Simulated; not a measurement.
**Single-point calculation of Re**

System: Re (Fm-3m, 1 atom in the cell).
Method: DFT LDA, scalar-relativistic, plane waves, PAW, no spin polarisation.

The structure derives from an entry of the Crystallography Open Database. Figures and captions count atoms from 1; the log counts them from 0 in places.

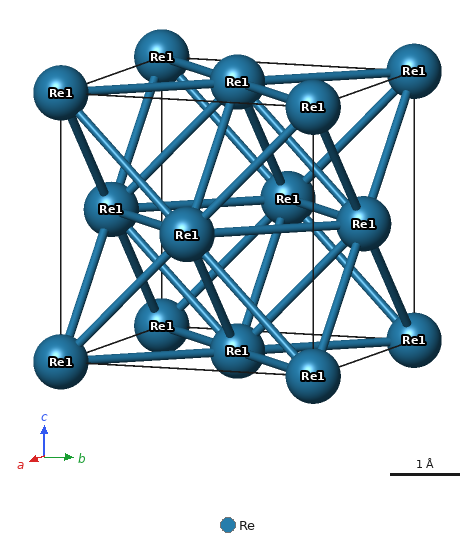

**Figure 1.** The input geometry (ball-and-stick view of the cell 4 times as large as that of the calculation, set on its symmetry axes, seen slightly off an axis; atoms are numbered from 1 in the order of the input). Near neighbours in the crystal (not all of them lie inside the picture): Re has 12 Re at 2.79 Å.

Input
```yaml
crystal:
  lattice:
    - [0.0, 1.975, 1.975]
    - [1.975, 0.0, 1.975]
    - [1.975, 1.975, 0.0]
  atoms:
    - { symbol: Re, position: [0.0, 0.0, 0.0] }
basis:
  ecutwfc: 420
kpoints:
  mp_grid: { grid: [8, 8, 8] }
hamiltonian:
  xc: lda
scf:
  occupations: { method: gaussian, width: 0.1 }
output:
  forces: true
  stress: true
  eigenvalues: true
```

Hardware: 1 thread of Intel Xeon @ 2.50GHz (Skylake/Cascade Lake), 32 GiB of memory available, shared host.

Run as:
```bash
dft run input.yaml --threads 1 --pin off --max-ram 3072MiB --backend cpu --events-out ev --progress --plain --runs-dir out
```

Output
```
Engine: dft, x86_64-unknown-linux-gnu
Pseudopotentials: kind: paw
Pseudopotential: Re, paw, valence charge 15, recommended cutoff 420 eV (normal), Re.paw
Functional definition: SPW92
  exchange = slater_x
  correlation = pw_c
Crystal: 1 atoms, lattice volume = 15.407 Å³
Basis set: ecut = 420 eV, 307 PW (Γ)
Bands: 12, of which v1, the nominal top of the filled ones, is band 8 counted from 1 (7 counted from 0)
Symmetry: 48 space group operations
Space group: Fm-3m (ITA 225), of the structure as read, at distance tolerance 2.5e-5 Å
k-points: 29 of 512
Non-local potential: Re, projectors of the file, l = 0: 3, l = 1: 2, l = 2: 2, l = 3: 1
PAW form: soft (Blöchl's): semilocal exchange-correlation on the pseudo side does not see the compensation charge
PAW frozen core: Re, regenerated for the run's functional, and the local potential with it (the file was generated under x = pbe(κ = 0.804, μ = 0.2195149727645171), c = pbe(β = 0.06672455060314922))
PAW one-centre angular grid: Re, 590 points (default); XC on 64 Gauss nodes
Initial density: superposition of atomic densities (neutral atoms: chi_scale 0, normalization atom), corrected by the library's trained network
Initial wavefunctions: pseudopotential atomic-orbital guess
Functional: x = slater, c = lda
SCF iter   1: F=—  HF=-10607.478484 eV  |F-HF|=—  |Δ(HF+E_count)|=         —  Δρ=8.66e-3  dr2=8.12e-3  ethr=1.77e-3  ⟨swp⟩=5.0  Hψ=1794  notcnv=0
preconditioner: auto → none  [insulator: Δε(μ)=0.331 eV  Ē_g=10.891 eV  σ=0.100 eV  W_gap=0.55  n_scr=0 (ndim 8)  ℏωp=25.0 eV  f_vac=0.000  D(μ)=1.12/eV (n_scr^D=14)  ε∞_Penn≈6.3]
SCF iter   2: F=—  HF=-10607.476187 eV  |F-HF|=—  |Δ(HF+E_count)|=   2.30e-3  Δρ=3.28e-3  dr2=5.26e-4  ethr=5.41e-5  ⟨swp⟩=1.6  Hψ=639  notcnv=0
SCF iter   3: F=—  HF=-10607.476219 eV  |F-HF|=—  |Δ(HF+E_count)|=   3.20e-5  Δρ=1.14e-3  dr2=5.44e-5  ethr=3.51e-6  ⟨swp⟩=1.0  Hψ=340  notcnv=0
SCF iter   4: F=—  HF=-10607.476229 eV  |F-HF|=—  |Δ(HF+E_count)|=   9.78e-6  Δρ=6.55e-5  dr2=1.28e-7  ethr=3.63e-7  ⟨swp⟩=1.0  Hψ=340  notcnv=0
iter 5 did not close the SCF: its close was put off for the readings that it lacked (scf_convergence_deferred on its scf_iter line)
SCF iter   5: F=-10607.476229 eV  HF=-10607.476229 eV  |F-HF|=4.00e-10  |Δ(HF+E_count)|=   9.22e-8  Δρ=5.28e-6  dr2=9.50e-10  ethr=8.53e-10  ⟨swp⟩=2.9  Hψ=583  notcnv=0
SCF iter   6: F=-10607.476229 eV  HF=-10607.476229 eV  |F-HF|=0.00e0  |Δ(HF+E_count)|=  3.46e-10  Δρ=8.83e-7  dr2=1.83e-11  ethr=6.34e-12  ⟨swp⟩=1.8  Hψ=1102  notcnv=0
SCF 1 converged in 6 iterations: F = -10607.476229 eV  dr2 = 1.83e-11
  greatest PAW one-centre occupation: 0.999 electrons in one spin orbital (limit 2), on the Re atom at site 0 (counted from 0), in its partial waves of l = 0
```

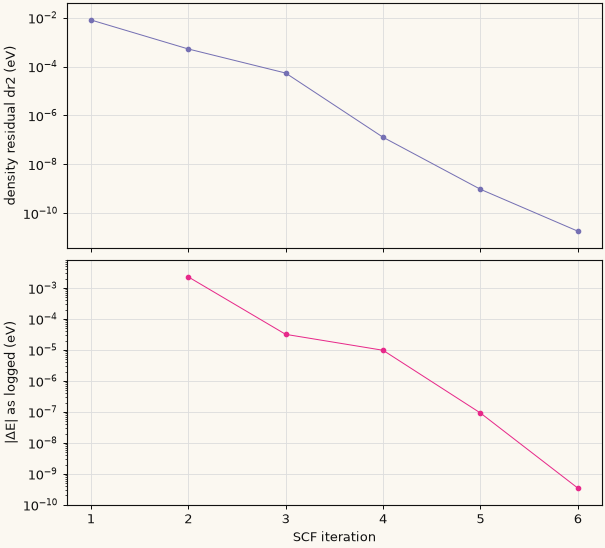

**Figure 2.** Convergence of the self-consistent field: density residual dr2 and size of the energy change against the SCF iteration. The residual falls at every step.

```
SCF converged after 6 iterations
Free energy (F): -10607.476229 eV
Harris-Foulkes:  -10607.476229 eV  (|F-HF|=0.00e0)
Internal energy: -10607.470363 eV  (E = F + TS)
E sigma→0 (E₀):  -10607.473296 eV
Entropy (-TS):   -0.005866 eV (-5.866 meV/atom)
Fermi energy:    22.799261 eV
--- Per-component energies (eV) ---
  E_band       = -94.222155
  E_kinetic    = 539.270512
  E_local      = -802.720800  (includes V_loc(G=0)·N_el)
  E_nonlocal   = 54.272130
  E_hartree    = 283.419196
  E_xc         = -400.005357
  E_vxc        = -303.612051  (∫ρ·V_xc dr)
  E_paw        = -8401.697528  (= ΣΔE_a)
  E_vpaw       = -148.270308  (= ΣTr[D̂ρ^β])
  E_aug_tail   = -0.000072  (compensation charges beyond the density's cutoff)
  E_ewald      = -1880.327519
  E_core_change = 0.319076  (= ΣΔE_core)
  E_smearing   = -0.005866  (= −TS)
  E_closure    = 0.000000  (closes the sum)
  Σ components = -10607.476229   (vs F -10607.476229, Δ=0.00e0)
--- Forces (eV/Å), atoms counted from 1 ---
  atom   1  Re     0.00000000     0.00000000    -0.00000000
  max |Σ_I F_I| component: 6.90e-31 eV/Å
--- Stress (GPa, compression-positive) ---
      -24.267414      -0.000000      -0.000000
        0.000000     -24.267414       0.000000
       -0.000000      -0.000000     -24.267414
  P = ⅓ Tr σ = -24.2674 GPa (-242.674 kbar)
--- Band table (eV; the first three rows and the last of 29) ---
  k-point 0: bands = ["-57.4067", "-18.7228", "-18.7228", "-18.7228", "12.8457", "20.8370", "20.8370", "20.8370", "23.8193", "23.8193", "35.7373", "41.0289"]
  k-point 1: bands = ["-57.3928", "-18.8844", "-18.7441", "-18.7441", "13.5209", "20.4319", "21.1165", "21.1165", "23.6260", "23.6260", "36.9355", "38.9208"]
  k-point 2: bands = ["-57.3591", "-19.2625", "-18.7950", "-18.7950", "15.0803", "20.0461", "21.2802", "21.2802", "23.9601", "23.9601", "35.9159", "39.3090"]
  k-point 28: bands = ["-57.2798", "-19.4131", "-19.4131", "-19.1194", "17.9633", "19.5905", "19.5905", "22.8062", "26.9256", "32.0954", "32.8634", "32.8634"]
```

Key numbers

| quantity | value |
| --- | --- |
| outcome | converged |
| space group (tolerance 0.01 Å) | Fm-3m (225) |
| electrons treated | 15 |
| free energy | −10607.4762 eV |
| Fermi energy | 22.799 eV |
| gap on the k-point mesh | none (metallic) |
| pressure | −24.27 GPa |
| largest force (length of the vector) | under 0.001 eV/Å |
| wall time | 0.66 s |
| peak memory | 0.3 GiB |

Remarks

Spin–orbit coupling is left out, which matters for Re. The cell is under a tension of 24 GPa at this level, so it is not at its equilibrium volume.
